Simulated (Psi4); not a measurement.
**SVWN5/aug-cc-pVDZ run of C2H2F2 (vinylidene fluoride)**

Aim: the vertical ionisation energy of C2H2F2 (vinylidene fluoride) at SVWN5/aug-cc-pVDZ, from 2 runs. The job is set up through a Python script.

Program for the calculation: Psi4 1.11.

1 further run of the same task is left out (set aside as unsound or not needed).

**The experiment to reproduce.**

NIST CCCBDB quotes, for the gas: dipole moment 1.38 D.

How close the calculation comes is told below.

## (1) The molecule

The species is C2H2F2 (6 atoms), meant as a singlet with charge 0. SMILES: `C=C(F)F`. The shape is that of a PBE0-D4/def2-TZVP optimisation.

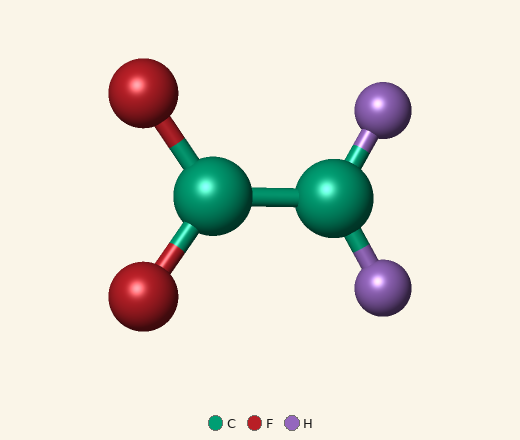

Viewed from a chosen angle; carbon teal, fluorine red, hydrogen purple.

## (2) A single-point energy at SVWN5/aug-cc-pVDZ

Contents of calc.py:

```python
import psi4

psi4.set_memory('1600 MB')
psi4.set_num_threads(1)
psi4.set_output_file('c2h2f2.out', False)

mol = psi4.geometry("""
C     -0.21901926     0.89006100    -1.02876690
C      0.19842124    -0.74568593     0.79387394
F     -0.85963641    -0.68710442     3.03792372
F      1.73703625    -2.68737952     0.64817606
H      0.74493004     0.68143524    -2.81266836
H     -1.52236337     2.42792012    -0.72603278
units au
symmetry c1
""")

options = {'basis': 'aug-cc-pVDZ', 'puream': True, 'e_convergence': 1e-09, 'd_convergence': 1e-08, 'scf_type': 'pk', 'dft_radial_points': 99, 'dft_spherical_points': 590}
psi4.set_options(options)

result, w = psi4.energy("scf", dft_functional={"name": "SVWN5", "x_functionals": {"LDA_X": {}}, "c_functionals": {"LDA_C_VWN": {}}}, molecule=mol, return_wfn=True)
psi4.oeprop(w, "LOWDIN_CHARGES", "MAYER_INDICES", "WIBERG_LOWDIN_INDICES", title="SCF")
print(f'total energy {result:.8f} hartree = {result * 27.211386:.5f} eV')
for k, v in sorted(psi4.core.scalar_variables().items()):
    print(f'{k:45s} {v:18.10f}')
```

The run is started by

```bash
$ python calc.py
```

c2h2f2.out:

```text
[...]
  Running in c1 symmetry.
[...]
  Nuclear repulsion =  118.253191779495239
[...]
  Multiplicity = 1
[...]
  Nalpha       = 16
  Nbeta        = 16
[...]
    Number of basis functions: 110
[...]
   @RKS iter   1:  -274.72151952106253    9.72836e-02   7.97530e-03 DIIS/ADIIS
[...]
   @RKS iter  11:  -275.12354969793171   -1.24487e-11   4.19390e-09 DIIS
[...]
    Orbital Energies [Eh]
    ---------------------
    Doubly Occupied:
       1A    -24.161093     2A    -24.161078     3A     -9.953734
       4A     -9.792320     5A     -1.204287     6A     -1.141501
       7A     -0.719361     8A     -0.597219     9A     -0.546015
      10A     -0.484632    11A     -0.477979    12A     -0.406903
      13A     -0.404601    14A     -0.393849    15A     -0.368541
      16A     -0.245185
[...]
  @RKS Final Energy:  -275.12354969793171
   => Energetics <=
    Nuclear Repulsion Energy =            118.2531917794952392
    One-Electron Energy =                -615.8662764494181374
    Two-Electron Energy =                 252.9322924679063931
    DFT Exchange-Correlation Energy =     -30.4427574959151741
    Empirical Dispersion Energy =           0.0000000000000000
    VV10 Nonlocal Energy =                  0.0000000000000000
    Total Energy =                       -275.1235496979317077
[...]
 Multipole Moments:
 ------------------------------------------------------------------------------------
     Multipole            Electronic (a.u.)      Nuclear  (a.u.)        Total (a.u.)
 ------------------------------------------------------------------------------------
 L = 1.  Multiply by 2.5417464519 to convert [e a0] to [Debye]
 Dipole X            :          0.7461488           -0.8221528           -0.0760040
 Dipole Y            :         -2.9235777            3.2212958            0.2977181
 Dipole Z            :          3.2576586           -3.5894198           -0.3317612
 Magnitude           :                                                    0.4521926
[...]
```

Standard output:

```text
total energy -275.12354970 hartree = -7486.49311 eV
CURRENT ENERGY                                   -275.1235496979
CURRENT REFERENCE ENERGY                         -275.1235496979
DD SOLVATION ENERGY                                 0.0000000000
DFT FUNCTIONAL TOTAL ENERGY                      -275.1235496979
DFT TOTAL ENERGY                                 -275.1235496979
DFT VV10 ENERGY                                     0.0000000000
DFT XC ENERGY                                     -30.4427574959
GRID ELECTRONS ALPHA                               16.0000000518
GRID ELECTRONS BETA                                16.0000000518
GRID ELECTRONS TOTAL                               32.0000001037
NUCLEAR REPULSION ENERGY                          118.2531917795
ONE-ELECTRON ENERGY                              -615.8662764494
PCM POLARIZATION ENERGY                             0.0000000000
PE ENERGY                                           0.0000000000
SCF ITERATION ENERGY                             -275.1235496979
SCF ITERATIONS                                     11.0000000000
SCF TOTAL ENERGY                                 -275.1235496979
TWO-ELECTRON ENERGY                               252.9322924679
XC GRID RADIAL POINTS                              99.0000000000
XC GRID SPHERICAL POINTS                          590.0000000000
XC GRID TOTAL POINTS                           338724.0000000000
```

It took 46 s on 1 thread of AMD EPYC (Zen 3), shared host; peak memory 0.54 GiB.

## (3) The doublet cation

Contents of c2h2f2.xyz:

```xyz
6
C2H2F2
C     -0.115900     0.471000    -0.544400
C      0.105000    -0.394600     0.420100
F     -0.454900    -0.363600     1.607600
F      0.919200    -1.422100     0.343000
H      0.394200     0.360600    -1.488400
H     -0.805600     1.284800    -0.384200
```

Contents of job.py:

```python
import psi4

psi4.set_memory('1600 MB')
psi4.set_num_threads(1)
psi4.core.set_output_file('output.dat', False)

with open('c2h2f2.xyz') as f:
    atoms = ''.join(f.readlines()[2:])
molecule = psi4.geometry('1 2\n' + atoms + 'symmetry c1')

psi4.set_options({
    'basis': 'aug-cc-pVDZ',
    'reference': 'uks',
    'puream': True,
    'e_convergence': 1e-09,
    'd_convergence': 1e-08,
    'scf_type': 'pk',
    'dft_radial_points': 99,
    'dft_spherical_points': 590,
    'maxiter': 100,
})

e, wfn = psi4.energy("scf", dft_functional={"name": "SVWN5", "x_functionals": {"LDA_X": {}}, "c_functionals": {"LDA_C_VWN": {}}}, return_wfn=True)
print('E =', round(e, 9))
for k, v in sorted(psi4.core.scalar_variables().items()):
    print(f'{k:45s} {v:18.10f}')
```

The run is started by

```bash
$ python job.py
```

output.dat:

```text
[...]
  Running in c1 symmetry.
[...]
  Nuclear repulsion =  118.253191627133290
[...]
  Multiplicity = 2
[...]
  Nalpha       = 16
  Nbeta        = 15
[...]
    Number of basis functions: 110
[...]
   @UKS iter   1:  -274.53825159394842    2.80552e-01   5.51854e-03 DIIS/ADIIS
[...]
   @UKS iter  12:  -274.73323536276843   -2.44427e-12   4.22654e-09 DIIS
[...]
   @S^2 Observed:                7.510117451E-01
[...]
    Orbital Energies [Eh]
    ---------------------
    Alpha Occupied:
       1A    -24.457888     2A    -24.457872     3A    -10.290111
       4A    -10.142737     5A     -1.493602     6A     -1.428933
       7A     -1.056329     8A     -0.882067     9A     -0.831553
      10A     -0.780748    11A     -0.776909    12A     -0.698872
      13A     -0.689825    14A     -0.683006    15A     -0.650047
      16A     -0.576665
    Alpha Virtual:
      17A     -0.348911    18A     -0.226814    19A     -0.218386
      20A     -0.171263    21A     -0.133301    22A     -0.127363
      23A     -0.122879    24A     -0.094586    25A     -0.088207
[...]
  @UKS Final Energy:  -274.73323536276843
   => Energetics <=
    Nuclear Repulsion Energy =            118.2531916271332904
    One-Electron Energy =                -606.3679492213632329
    Two-Electron Energy =                 243.4590710207734219
    DFT Exchange-Correlation Energy =     -30.0775487893118907
    Empirical Dispersion Energy =           0.0000000000000000
    VV10 Nonlocal Energy =                  0.0000000000000000
    Total Energy =                       -274.7332353627684256
[...]
 Multipole Moments:
 ------------------------------------------------------------------------------------
     Multipole            Electronic (a.u.)      Nuclear  (a.u.)        Total (a.u.)
 ------------------------------------------------------------------------------------
 L = 1.  Multiply by 2.5417464519 to convert [e a0] to [Debye]
 Dipole X            :          0.5313300           -0.8221528           -0.2908227
 Dipole Y            :         -2.0818099            3.2212958            1.1394859
 Dipole Z            :          2.3197215           -3.5894198           -1.2696983
 Magnitude           :                                                    1.7306472
[...]
```

The script printed:

```text
E = -274.733235363
CURRENT ENERGY                                   -274.7332353628
CURRENT REFERENCE ENERGY                         -274.7332353628
DD SOLVATION ENERGY                                 0.0000000000
DFT FUNCTIONAL TOTAL ENERGY                      -274.7332353628
DFT TOTAL ENERGY                                 -274.7332353628
DFT VV10 ENERGY                                     0.0000000000
DFT XC ENERGY                                     -30.0775487893
GRID ELECTRONS ALPHA                               16.0000000092
GRID ELECTRONS BETA                                15.0000000028
GRID ELECTRONS TOTAL                               31.0000000120
NUCLEAR REPULSION ENERGY                          118.2531916271
ONE-ELECTRON ENERGY                              -606.3679492214
PCM POLARIZATION ENERGY                             0.0000000000
PE ENERGY                                           0.0000000000
SCF ITERATION ENERGY                             -274.7332353628
SCF ITERATIONS                                     12.0000000000
SCF TOTAL ENERGY                                 -274.7332353628
TWO-ELECTRON ENERGY                               243.4590710208
XC GRID RADIAL POINTS                              99.0000000000
XC GRID SPHERICAL POINTS                          590.0000000000
XC GRID TOTAL POINTS                           338724.0000000000
```

Run time: 72 s. Hardware: 1 thread of AMD EPYC (Zen 3), shared host; peak memory 0.54 GiB.

## (4) Outcome

Level: SVWN5/aug-cc-pVDZ.

| quantity | value |
| --- | --- |
| singlet C2H2F2: total energy | -275.12355 Eh |
| singlet C2H2F2: dipole moment | 1.15 D |
| singlet C2H2F2: HOMO energy | -6.67 eV |
| singlet C2H2F2: LUMO energy | -0.93 eV |
| singlet C2H2F2: HOMO–LUMO gap | 5.75 eV |
| doublet cation: total energy | -274.73324 Eh |
| doublet cation: HOMO energy (highest over α and β) | -15.69 eV |
| doublet cation: LUMO energy (lowest over α and β) | -14.60 eV |
| doublet cation: ⟨S²⟩ | 0.751 |
| vertical ionisation energy (to the doublet cation) | 10.621 eV |

**Reading.** The vertical ionisation energy comes to 10.62 eV (1025 kJ/mol). The negative HOMO energy of the first species, 6.67 eV, lies 3.95 eV below that difference. At SVWN5/aug-cc-pVDZ: The measured dipole moment is 1.38 D (NIST CCCBDB); the computed value is 0.23 D (17 %) too low.
